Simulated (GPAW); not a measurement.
# Momentum dependence of losses in NaF

Villiaumite (NaF), space group Fm3̄m (No. 225), with a = 4.640 Å. GPAW computed the loss function with PBE in the random-phase approximation, with local fields, on 13 × 13 × 13 k-points and with Lorentzian lines of 0.40 eV full width. Each curve belongs to one momentum that the fast electron hands over, and is widened by a Gaussian of 0.8 eV, much as a spectrometer would do.

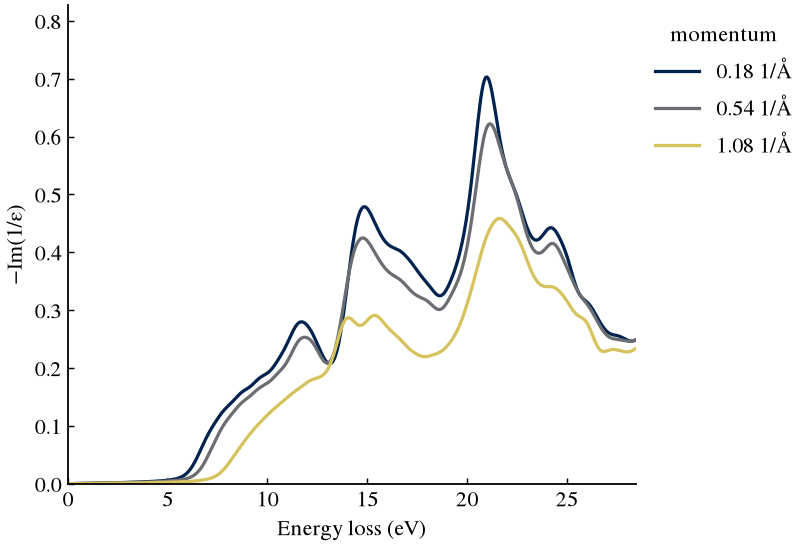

| momentum (1/Å) | highest point (eV) | its height |
| --- | --- | --- |
| 0.18 | 21.0 | 0.70 |
| 0.54 | 21.2 | 0.62 |
| 1.08 | 21.7 | 0.46 |

The highest point moves up with momentum, from 21.0 to 21.7 eV. Its height falls with each step. The momentum points along a body diagonal of the cube.

Small ripples in the curves can come from the mesh. PBE's too small a gap and the missing excitons shift and reshape the losses near the onset.

Wall times in the study that this comes from, which may hold more runs than are used here (GPAW, PBE, NaF, 2 atoms, cutoff 500 eV), all on 1 thread of Arm Neoverse V1, shared host:

| run | k-mesh | local-field cutoff | wall time |
| --- | --- | --- | --- |
| SCF | 8×8×8 | – | 6.7 s |
| states at fixed density | 13×13×13 | – | 29 s |
| loss spectrum | 13×13×13 | 60 eV | 29 s |

Each time is that of one step. Some steps read the files of earlier runs, which need not all be listed here.
